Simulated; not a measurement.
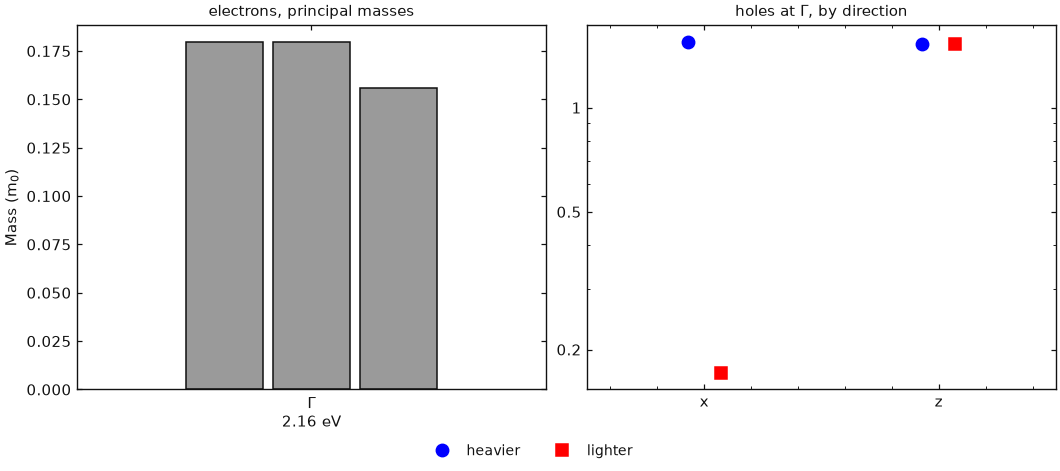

Effective masses at the band extrema of wurtzite ZnS, space group P6_3mc (No. 186), 4 atoms in the cell, in a cell relaxed beforehand (a = 3.782 Å, c = 6.209 Å (hexagonal axes)), in units of the free-electron mass, from finite differences of the levels. Left, the three principal masses of each conduction valley, with its energy above the valence top; right, the masses of the bands that meet at the valence top.

Method: PBEsol, all-electron LAPW, no spin polarisation, no spin-orbit coupling, 6×6×4 k mesh, fixed occupations.

> What are the masses of the lowest valley?

It lies at Γ, 2.16 eV above the valence top, with one mass of 0.156 and two of 0.179. Its 1 equivalent valley gives a density-of-states mass N^(2/3) (m1 m2 m3)^(1/3) = 0.171.

> How do the hole masses depend on direction?

Along x (in the plane) 1.55 and 0.171; along z (along c) 1.53 and 1.53.

Not shown: a further valence band at Γ, 0.091 eV under the top.

LDA, GGA and most meta-GGA functionals understate gaps. The usual form of ZnS is zincblende, though both occur. Without spin-orbit coupling the bands that meet at the top aren't the heavy and light holes of experiment. An understated gap makes light masses too light.

Timing: a run of the calculation behind this (4 atoms in its input) took 16 s (wall time) on one thread of Intel Xeon 6975P-C (Granite Rapids), with a peak memory of 0.36 GiB. The command was `dft run input.yaml --threads 1 --pin off --max-ram 3072MiB --backend cpu --events-out ev --progress --plain --runs-dir out`. The host was shared with other jobs. The program was a development build.
